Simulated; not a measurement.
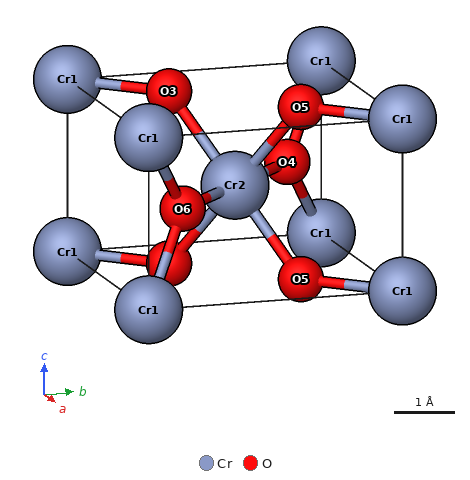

Fig. 1: The structure (ball-and-stick view of the cell of the calculation, seen slightly off an axis; atoms are numbered from 1 in the order of the input). Near neighbours in the crystal (not all of them lie inside the picture): Cr has 6 O at 1.92 to 1.94 Å; O has 3 Cr at 1.92 to 1.94 Å.

**CrO₂: single-point calculation**

The run: single-point calculation of CrO₂ (P4₂/mnm, 6 atoms in the cell). Method and program: DFT PBE+U, scalar-relativistic, plane waves, PAW, Ueff = 3.7 eV on Cr d, spin-polarised.

The structure derives from an entry of the Crystallography Open Database. Figures and captions count atoms from 1; the log counts them from 0 in places.

### Input file
```yaml
crystal:
  lattice:
    - [4.4786657624, 0.0, 0.0]
    - [0.0, 4.4786657624, 0.0]
    - [0.0, 0.0, 2.9726996739]
  atoms:
    - { symbol: Cr, position: [0.0, 0.0, 0.0], spin: 2.0 }
    - { symbol: Cr, position: [0.5, 0.5, 0.5], spin: -2.0 }
    - { symbol: O, position: [0.3031768232, 0.3031768232, 0.0] }
    - { symbol: O, position: [0.1968231768, 0.8031768232, 0.5] }
    - { symbol: O, position: [0.6968231768, 0.6968231768, 0.0] }
    - { symbol: O, position: [0.8031768232, 0.1968231768, 0.5] }
basis:
  ecutwfc: 420
  ecutrho_ratio: 4
kpoints:
  mp_grid: { grid: [3, 3, 5] }
hamiltonian:
  xc: pbe
  hubbard: { sites: [{ species: Cr, l: d, u_eff: 3.7 }] }
scf:
  occupations: { method: gaussian, width: 0.05 }
output:
  forces: true
  stress: true
  eigenvalues: true
  populations: true
  hubbard: { sites: [{ species: Cr, l: d }] }
magnetization:
  spin_polarized: true
```

Machine: 4 threads of Arm Neoverse V1, 24 GiB of memory available, shared host.

Run as:
```bash
dft run input.yaml --threads 4 --pin off --max-ram 10240MiB --backend cpu --events-out ev --progress --plain --runs-dir out
```

### What the program printed
```
Cr: projections on atomic orbitals take those of the free atom [Ne] 3s2 3p6 3d5 4s1, of charge +0.00 (hamiltonian.pseudopotentials.projection_atoms); the dataset's partial waves leave at most 7.0e-7 of an orbital's norm unspanned inside its sphere
O: projections on atomic orbitals take those of the free atom [He] 2s2 2p4, of charge +0.00 (hamiltonian.pseudopotentials.projection_atoms); the dataset's partial waves leave at most 1.9e-8 of an orbital's norm unspanned inside its sphere
Engine: dft, aarch64-unknown-linux-gnu
Pseudopotentials: kind: paw
Pseudopotential: Cr, paw, valence charge 14, recommended cutoff 420 eV (normal), Cr.paw
Pseudopotential: O, paw, valence charge 6, recommended cutoff 420 eV (normal), O.paw
Functional definition: PBE
  parameter kappa = 0.804
  parameter beta = 0.06672455060314922
  exchange = pbe_x(kappa = kappa, mu = beta*pi^2/3)
  correlation = pbe_c(beta = beta)
Crystal: 6 atoms, lattice volume = 59.628 Å³
Basis set: ecut = 420 eV, 1161 PW (Γ), exchange–correlation on 60×60×40 points (8 copies of the dense FFT grid, shifted against one another)
Bands: 34, of which v1, the nominal top of the filled ones, is band 26 counted from 1 (25 counted from 0)
Symmetry: 8 space group operations
Space group: Cmmm (ITA 65), of the structure as read, at distance tolerance 3.9e-5 Å
Magnetic group: BNS 136.498 (UNI 1158), of the structure as read, at distance tolerance 3.9e-5 Å
k-points: 12 of 45
Non-local potential: Cr, projectors of the file, l = 0: 3, l = 1: 2, l = 2: 3, l = 3: 1
Non-local potential: O, projectors of the file, l = 0: 2, l = 1: 2, l = 2: 1
PAW form: soft (Blöchl's): semilocal exchange-correlation on the pseudo side does not see the compensation charge
PAW one-centre angular grid: Cr, 590 points (default); XC on 64 Gauss nodes
PAW one-centre angular grid: O, 110 points (default); XC on 64 Gauss nodes
Initial density: superposition of atomic densities (chi_scale 0.1, normalization cell, long waves kept (reshape's long-wave potential 0.00 eV rms))
Starting moments: Σ|m| = 4 μB on 2 of 6 sites
Starting magnetic order: altermagnet, d-wave, planar spin-momentum locking; spin-degenerate planes through Γ normal to [0 1 0], [1 0 0] of the run's lattice
Initial wavefunctions: pseudopotential atomic-orbital guess
Functional: x = pbe(κ = 0.804, μ = 0.2195149727645171), c = pbe(β = 0.06672455060314922)
SCF iter   1: F=—  HF=-9018.323300 eV  |F-HF|=—  |Δ(HF+E_count)|=         —  Δρ=5.36e-2 (↑5.36e-2 ↓5.36e-2)  dr2=5.12e0  dr2_m=3.65e-1  M=0.000 μB ∫|m|=4.728 μB  β_m=1.00  ethr=3.10e-3  ⟨swp⟩=4.9  Hψ=2660  notcnv=0
preconditioner: auto → Kerker (q_TF=auto, 2.667 Å⁻¹)  [metal: Δε(μ)=0.025 eV  Ē_g=9.999 eV  σ=0.050 eV  W_gap=0.27  n_scr=18 (ndim 8)  ℏωp=28.9 eV  f_vac=0.000  D(μ)=2.16/eV (n_scr^D=18)]
spin=Collinear: Kerker preconditioning applied to the charge; magnetization (m = ρ↑ − ρ↓) channel mixes plain (no charge-response kernel on spin).
SCF iter   2: F=—  HF=-9019.022784 eV  |F-HF|=—  |Δ(HF+E_count)|=   6.99e-1  Δρ=2.28e-2 (↑2.28e-2 ↓2.28e-2)  dr2=4.90e-1  dr2_m=6.50e-2  M=0.000 μB ∫|m|=5.164 μB  β_m=1.00  ethr=3.10e-3  ⟨swp⟩=2.0  Hψ=1631  notcnv=0  defer=48
SCF iter   3: F=—  HF=-9019.497986 eV  |F-HF|=—  |Δ(HF+E_count)|=   4.75e-1  Δρ=1.47e-2 (↑1.47e-2 ↓1.47e-2)  dr2=2.21e-1  dr2_m=7.30e-3  M=0.000 μB ∫|m|=5.304 μB  β_m=1.00  ethr=9.42e-4  ⟨swp⟩=2.0  Hψ=1146  notcnv=0  defer=50
SCF iter   4: F=—  HF=-9019.802621 eV  |F-HF|=—  |Δ(HF+E_count)|=   3.05e-1  Δρ=4.77e-3 (↑4.77e-3 ↓4.77e-3)  dr2=2.44e-2  dr2_m=4.85e-3  M=0.000 μB ∫|m|=5.426 μB  β_m=0.30  ethr=4.26e-4  ⟨swp⟩=2.7  Hψ=1552  notcnv=0  defer=50
Mixer restart at iter 4: flushing history
spin-set hold released at iteration 4 (site moments contracting): the magnetisation degrees of freedom join the quasi-Newton model from the next iteration; the mixer history was flushed
SCF iter   5: F=—  HF=-9019.974309 eV  |F-HF|=—  |Δ(HF+E_count)|=   1.72e-1  Δρ=3.56e-3 (↑3.56e-3 ↓3.56e-3)  dr2=5.94e-3  dr2_m=4.66e-3  M=0.000 μB ∫|m|=5.447 μB  β_m=0.65  ethr=4.68e-5  ⟨swp⟩=2.1  Hψ=1166  notcnv=0  defer=52
SCF iter   6: F=—  HF=-9020.209057 eV  |F-HF|=—  |Δ(HF+E_count)|=   2.35e-1  Δρ=8.26e-3 (↑8.26e-3 ↓8.25e-3)  dr2=1.09e-1  dr2_m=1.09e-2  M=0.000 μB ∫|m|=5.625 μB  β_m=0.54  ethr=1.14e-5  ⟨swp⟩=2.8  Hψ=1761  notcnv=0  defer=52
SCF iter   7: F=—  HF=-9020.200969 eV  |F-HF|=—  |Δ(HF+E_count)|=   8.09e-3  Δρ=2.55e-3 (↑2.55e-3 ↓2.55e-3)  dr2=1.97e-3  dr2_m=2.84e-3  M=0.000 μB ∫|m|=5.595 μB  β_m=0.77  ethr=1.14e-5  ⟨swp⟩=2.1  Hψ=1640  notcnv=0  defer=58
SCF iter   8: F=—  HF=-9020.205223 eV  |F-HF|=—  |Δ(HF+E_count)|=   4.25e-3  Δρ=9.98e-4 (↑9.97e-4 ↓9.98e-4)  dr2=5.45e-4  dr2_m=4.44e-4  M=-0.000 μB ∫|m|=5.645 μB  β_m=0.88  ethr=3.78e-6  ⟨swp⟩=2.0  Hψ=1370  notcnv=0  defer=58
SCF iter   9: F=—  HF=-9020.205931 eV  |F-HF|=—  |Δ(HF+E_count)|=   7.08e-4  Δρ=3.00e-4 (↑3.00e-4 ↓2.97e-4)  dr2=4.33e-5  dr2_m=3.06e-5  M=0.000 μB ∫|m|=5.674 μB  β_m=0.94  ethr=1.05e-6  ⟨swp⟩=2.0  Hψ=1334  notcnv=0  defer=58
SCF iter  10: F=—  HF=-9020.206092 eV  |F-HF|=—  |Δ(HF+E_count)|=   1.61e-4  Δρ=2.42e-4 (↑2.00e-4 ↓2.42e-4)  dr2=6.76e-5  dr2_m=9.47e-6  M=-0.000 μB ∫|m|=5.688 μB  β_m=0.97  ethr=8.32e-8  ⟨swp⟩=2.0  Hψ=1394  notcnv=0  defer=58
SCF iter  11: F=—  HF=-9020.206100 eV  |F-HF|=—  |Δ(HF+E_count)|=   8.13e-6  Δρ=1.01e-4 (↑1.01e-4 ↓5.82e-5)  dr2=1.20e-5  dr2_m=8.52e-7  M=0.000 μB ∫|m|=5.690 μB  β_m=0.93  ethr=8.32e-8  ⟨swp⟩=2.0  Hψ=1304  notcnv=0  defer=58
SCF iter  12: F=—  HF=-9020.206101 eV  |F-HF|=—  |Δ(HF+E_count)|=   7.00e-7  Δρ=6.82e-5 (↑6.73e-5 ↓6.82e-5)  dr2=9.06e-6  dr2_m=4.35e-7  M=-0.000 μB ∫|m|=5.690 μB  β_m=0.75  ethr=2.30e-8  ⟨swp⟩=2.0  Hψ=1295  notcnv=0  defer=58
SCF iter  13: F=—  HF=-9020.206100 eV  |F-HF|=—  |Δ(HF+E_count)|=   7.47e-7  Δρ=2.57e-5 (↑2.57e-5 ↓1.74e-5)  dr2=9.59e-7  dr2_m=5.32e-8  M=-0.000 μB ∫|m|=5.691 μB  β_m=0.87  ethr=1.74e-8  ⟨swp⟩=1.7  Hψ=868  notcnv=0  defer=58
SCF iter  14: F=—  HF=-9020.206100 eV  |F-HF|=—  |Δ(HF+E_count)|=   1.95e-8  Δρ=1.17e-5 (↑1.05e-5 ↓1.17e-5)  dr2=2.29e-7  dr2_m=4.87e-9  M=0.000 μB ∫|m|=5.691 μB  β_m=0.74  ethr=1.84e-9  ⟨swp⟩=2.2  Hψ=1107  notcnv=0  defer=58
SCF iter  15: F=-9020.206100 eV  HF=-9020.206100 eV  |F-HF|=2.16e-8  |Δ(HF+E_count)|=   7.98e-9  Δρ=5.07e-6 (↑4.75e-6 ↓5.07e-6)  dr2=4.30e-8  dr2_m=2.08e-9  M=-0.000 μB ∫|m|=5.691 μB  ethr=1.92e-10  ⟨swp⟩=9.1  Hψ=2814  notcnv=0
SCF 1 converged in 15 iterations: F = -9020.206100 eV  dr2 = 4.30e-8
  greatest PAW one-centre occupation: 1.000 electrons in one spin orbital (limit 2), on the Cr atom at site 1 (counted from 0), in its partial waves of l = 0
Symmetry: 4 space group operations
k-points: 16 of 45
Initial density: read from a saved state, or passed on in memory by an earlier SCF of this step, an earlier step, the calling program or the single point that the run made first
Starting moments: Σ|m| = 4 μB on 2 of 6 sites; this step starts from the density that it was given
Initial wavefunctions: those read from a saved state, or passed on in memory by an earlier step or the calling program
iter 1 solved again at ethr=8.26e-11 eV; its pass at ethr=1.92e-6 eV (dr2=4.30e-8 eV) is discarded
SCF iter   1: F=—  HF=-9020.206100 eV  |F-HF|=—  |Δ(HF+E_count)|=         —  Δρ=5.07e-6 (↑4.75e-6 ↓5.07e-6)  dr2=4.30e-8  dr2_m=2.08e-9  M=-0.000 μB ∫|m|=5.691 μB  ethr=8.26e-11  ⟨swp⟩=1.0  Hψ=4687  notcnv=0
preconditioner: auto → Resta (q_TF=auto, 2.667 Å⁻¹)  ε∞=9.3  [insulator: Δε(μ)=0.290 eV  Ē_g=9.985 eV  σ=0.050 eV  W_gap=1.00  n_scr=18 (ndim 8)  ℏωp=28.9 eV  f_vac=0.026  D(μ)=0.00/eV (n_scr^D=0)  ε∞_Penn≈9.3]
spin=Collinear: Resta preconditioning applied to the charge; magnetization (m = ρ↑ − ρ↓) channel mixes plain (no charge-response kernel on spin).
SCF iter   2: F=—  HF=-9020.206100 eV  |F-HF|=—  |Δ(HF+E_count)|=   4.20e-7  Δρ=4.90e-5 (↑4.90e-5 ↓2.96e-5)  dr2=3.54e-6  dr2_m=1.02e-7  M=0.000 μB ∫|m|=5.691 μB  ethr=1.92e-6  ⟨swp⟩=1.0  Hψ=3240  notcnv=0
SCF iter   3: F=-9020.206100 eV  HF=-9020.206100 eV  |F-HF|=2.71e-8  |Δ(HF+E_count)|=   4.10e-7  Δρ=5.10e-6 (↑5.10e-6 ↓2.11e-6)  dr2=2.89e-8  dr2_m=2.11e-9  M=0.000 μB ∫|m|=5.691 μB  ethr=1.92e-10  ⟨swp⟩=1.0  Hψ=2304  notcnv=0
an SCF along what the orbitals of the run's state read of its open shells (or to have them read: on a GPU, or by another smearing), with 4 of the crystal's symmetry operations given up (16 k-points in place of 12), reached no lower state that the run goes on to. This is no proof of a minimum
WARN: an SCF from ferromagnetic starting moments (-2.39, -2.39, 0.00, 0.00, 0.00, 0.00 Bohr magnetons, atom by atom) was not made, by what the run has read of turns of its moments that order reads lower: the deck asks for what bars it, or types moments that do (magnetization.spin_polarized, in the input reference, names some of the keys), or the run goes by scf.lower_state_search: light, the default, which as a rule tries one only behind a close that has lost an order of both signs, or on which an open d or half-filled 4f shell of a PAW file has lost a moment that was set nearer to Hund's than to what is left; or, under a Hubbard U, one that names an f shell that the input leaves bare beside given moments, or a larger moment for a shell of low spin that is given one. standard, with a start from the atoms, tries one behind each close (in a relaxation, ahead of its steps or at their end). To set out from that order, type those moments (crystal.atoms[].spin; where shells were raised to Hund's moment, beside crystal.symmetry.detect: false) under scf.lower_state_search: light. The bands of the close that named these starting moments, or of the one ahead of a search that led to it (under cold or Methfessel-Paxton smearing those of the Gaussian ahead of it) read a cost of -449.04 meV for the turn to them, carried on from a small turn (-449.04 by the pairs of d shells alone)
SCF converged after 15 iterations
Magnetization: -0.0000 μB (26.0000 up, 26.0000 down)
Absolute magnetization: 5.6965 μB (∫|ρ↑−ρ↓|, with the PAW one-centre terms)
Spin contamination: 2.5568 ħ² per cell (⟨S²⟩ above its minimum at these occupations)
Per-site moments (μB) at R_I (Å): [(1.9962361342795039, 0.7921065443510258), (-1.9962411999022336, 0.792106544351026), (0.15511027050102755, 0.792106544351026), (-0.15510801495612864, 0.792106544351026), (0.15511027050102752, 0.7921065443510258), (-0.15510801495612853, 0.792106544351026)]
Free energy (F): -9020.206100 eV
Harris-Foulkes:  -9020.206100 eV  (|F-HF|=2.16e-8)
Internal energy: -9020.206099 eV  (E = F + TS)
E sigma→0 (E₀):  -9020.206100 eV
Entropy (-TS):   -0.000000 eV (-0.000 meV/atom)
Fermi energy:    9.324387 eV
--- Per-component energies (eV) ---
  E_band       = -538.987597
  E_kinetic    = 1373.472152
  E_local      = -4510.720562  (includes V_loc(G=0)·N_el)
  E_nonlocal   = 346.409083
  E_hartree    = 1797.195198
  E_xc         = -570.596632
  E_vxc        = -727.679607  (∫ρ·V_xc dr)
  E_hubbard    = 5.590314  (on-site DFT+U / exact-exchange correction)
  E_vhub       = -4.552856  (the Hubbard potential's part of the band-sum identity)
  E_paw        = -3016.876253  (= ΣΔE_a)
  E_vpaw       = -610.314293  (= ΣTr[D̂ρ^β])
  E_aug_tail   = 0.010980  (compensation charges beyond the density's cutoff)
  E_ewald      = -4444.690381
  E_smearing   = -0.000000  (= −TS)
  E_closure    = -0.000000  (closes the sum)
  Σ components = -9020.206100   (vs F -9020.206100, Δ=0.00e0)
--- Forces (eV/Å), atoms counted from 1 ---
  atom   1  Cr     0.00000000     0.00000000     0.00000000
  atom   2  Cr     0.00000000     0.00000000     0.00000000
  atom   3  O      0.49231634     0.49231634     0.00000000
  atom   4  O     -0.49231745     0.49231745     0.00000000
  atom   5  O     -0.49231634    -0.49231634     0.00000000
  atom   6  O      0.49231745    -0.49231745     0.00000000
  max |Σ_I F_I| component: 5.55e-17 eV/Å
--- Stress (GPa, compression-positive) ---
        3.579468      -0.000145       0.000000
       -0.000145       3.579468       0.000000
        0.000000       0.000000      -5.223485
  P = ⅓ Tr σ = 0.6451 GPa (6.451 kbar)
--- Band table (eV; the first three rows and the last of 24) ---
  k-point 0 ↑: bands = ["-63.5476", "-60.9766", "-34.9029", "-34.8036", "-34.7821", "-32.5542", "-32.2100", "-32.1884", "-9.4334", "-7.7440", "-7.5784", "-7.3124", "2.6045", "3.8244", "3.8991", "5.2745", "5.3071", "6.3043", "6.4006", "6.7337", "7.5187", "7.8440", "8.4481", "8.7120", "8.8686", "8.9723", "9.4668", "11.6607", "12.3508", "13.0560", "13.5558", "14.4496", "14.9030", "15.6067"]
  k-point 1 ↑: bands = ["-63.5433", "-60.9738", "-34.8996", "-34.8274", "-34.7959", "-32.5505", "-32.2400", "-32.2002", "-9.1028", "-7.6747", "-7.6162", "-7.3601", "3.1397", "4.0887", "4.3061", "4.7543", "5.0583", "5.6541", "6.7988", "6.8826", "7.0002", "7.2159", "8.0924", "8.3048", "8.8910", "8.9805", "9.5558", "11.9264", "12.4941", "13.4183", "13.6155", "14.0606", "14.4903", "15.0667"]
  k-point 2 ↑: bands = ["-63.5393", "-60.9655", "-34.8987", "-34.8941", "-34.7837", "-32.5448", "-32.3243", "-32.1846", "-8.3703", "-7.7374", "-7.6837", "-7.4468", "4.0874", "4.3834", "4.5298", "4.7771", "5.3394", "5.4045", "5.4259", "6.5245", "6.6768", "7.3999", "7.4609", "7.5749", "7.8588", "9.1765", "10.0980", "12.4821", "12.8979", "13.1895", "13.7067", "13.7960", "14.2952", "14.3032"]
  k-point 11 ↓: bands = ["-63.5381", "-60.9668", "-34.8989", "-34.8946", "-34.7839", "-32.5451", "-32.3239", "-32.1849", "-8.0159", "-7.9505", "-7.7064", "-7.5377", "3.5396", "4.1220", "4.2707", "4.4587", "5.1609", "5.8231", "6.3619", "6.3878", "6.7155", "7.5919", "7.6864", "7.8596", "8.4068", "9.0137", "9.5551", "12.7199", "12.9108", "13.0142", "13.4864", "13.7724", "14.4672", "14.7915"]
Occupation matrices written to [file]
--- Löwdin populations: 6 sites ---
  site symbol       q [e]    m [muB]
     0     Cr     12.6267     2.4281
     1     Cr     12.6267    -2.4281
     2      O      6.6260     0.1915
     3      O      6.6260    -0.1915
     4      O      6.6260     0.1915
     5      O      6.6260    -0.1915
  spilling = 0.004663 (of n_electrons = 52.000000)
--- Occupation matrices: 2 shells (run DFT+U table (all-electron-ortho-atomic); ε = 6.01e-3) ---
  Cr0 d_3D: site group D2h (mmm)
  Cr0 d_3D up     Tr n = 3.3335  λ = 0.369 0.380 0.763 0.840 0.981  [xz 0.50 B3g(1.00) | xy 0.69 Ag(1.00) | x2-y2 1.00 B1g(1.00) | xz 0.50 B2g(1.00) | z2 0.69 Ag(1.00)]
  Cr0 d_3D dn     Tr n = 0.9189  λ = 0.078 0.121 0.137 0.287 0.297  [z2 0.70 Ag(1.00) | xz 0.50 B2g(1.00) | x2-y2 1.00 B1g(1.00) | xz 0.50 B3g(1.00) | xy 0.70 Ag(1.00)]
  Cr1 d_3D: site group D2h (mmm)
  Cr1 d_3D up     Tr n = 0.9189  λ = 0.078 0.121 0.137 0.287 0.297  [z2 0.70 Ag(1.00) | xz 0.50 B2g(1.00) | x2-y2 1.00 B1g(1.00) | xz 0.50 B3g(1.00) | xy 0.70 Ag(1.00)]
  Cr1 d_3D dn     Tr n = 3.3335  λ = 0.369 0.380 0.763 0.840 0.981  [xz 0.50 B3g(1.00) | xy 0.69 Ag(1.00) | x2-y2 1.00 B1g(1.00) | xz 0.50 B2g(1.00) | z2 0.69 Ag(1.00)]
  Tr n, λ and their labels are of the run-group-symmetrised matrices; stabiliser: 16 of 32 elements of G0×{1,Θ} (closed), max defect 3.9e-6 at τ = 1.3e-3
```

### File populations.tsv
```
# site	symbol	l	j	q_up	q_dn
# orbitals = lowdin
# n_electrons = 52.000000
# spilling = 0.004663
# projection_atom_Cr: [Ne] 3s2 3p6 3d5 4s1
# projection_atom_O: [He] 2s2 2p4
0	Cr	0_3S	-	0.995687	0.995777
0	Cr	0_4S	-	0.201672	0.188334
0	Cr	1_3P	-	2.994769	2.994943
0	Cr	2_3D	-	3.335255	0.920256
1	Cr	0_3S	-	0.995777	0.995687
1	Cr	0_4S	-	0.188334	0.201672
1	Cr	1_3P	-	2.994943	2.994769
1	Cr	2_3D	-	0.920258	3.335261
2	O	0_2S	-	0.887308	0.885179
2	O	1_2P	-	2.521487	2.332066
3	O	0_2S	-	0.885179	0.887307
3	O	1_2P	-	2.332062	2.521480
4	O	0_2S	-	0.887308	0.885179
4	O	1_2P	-	2.521487	2.332066
5	O	0_2S	-	0.885179	0.887307
5	O	1_2P	-	2.332062	2.521480
```

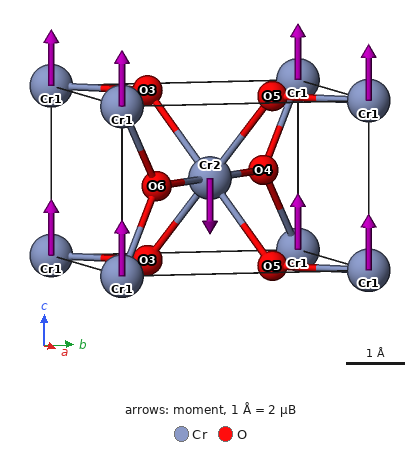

Fig. 2: Magnetic moments of the sites as pink arrows (ball-and-stick view of the cell of the calculation, seen at an oblique angle; atoms are numbered from 1 in the order of the input); small moments hardly show. The run is collinear, so the axis drawn is arbitrary. Site moments: Cr2 (−2.00 μB); Cr1 (2.00 μB); O3, O5 (0.16 μB); O4, O6 (−0.16 μB). They are counted near the atoms and needn't add up to the moment of the cell.

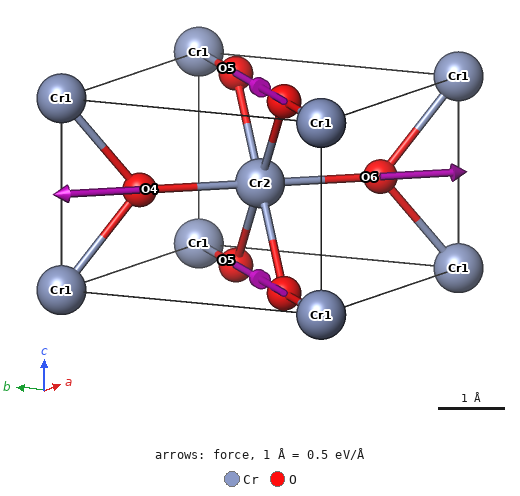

Fig. 3: Forces on the atoms as pink arrows (ball-and-stick view of the cell of the calculation, seen at an oblique angle; atoms are numbered from 1 in the order of the input). The largest act on all 4 O atoms (0.70 eV/Å). The geometry is not a stationary point of this energy.

### Summary

| quantity | value |
| --- | --- |
| outcome | converged |
| space group (tolerance 0.01 Å) | P4₂/mnm (136) |
| electrons treated | 52 |
| free energy | −9020.2061 eV |
| Fermi energy | 9.324 eV |
| gap on the k-point mesh | 0.29 eV |
| net moment of the cell | 0.00 μB |
| integrated absolute moment | 5.70 μB |
| pressure | 0.65 GPa |
| largest force (length of the vector) | 0.696 eV/Å |
| wall time | 5.9 s (CPU time 22 s) |
| peak memory | 0.51 GiB |

### Remarks

The electronic state found may not be the lowest one. Warnings of the run: another magnetic order may lie lower.
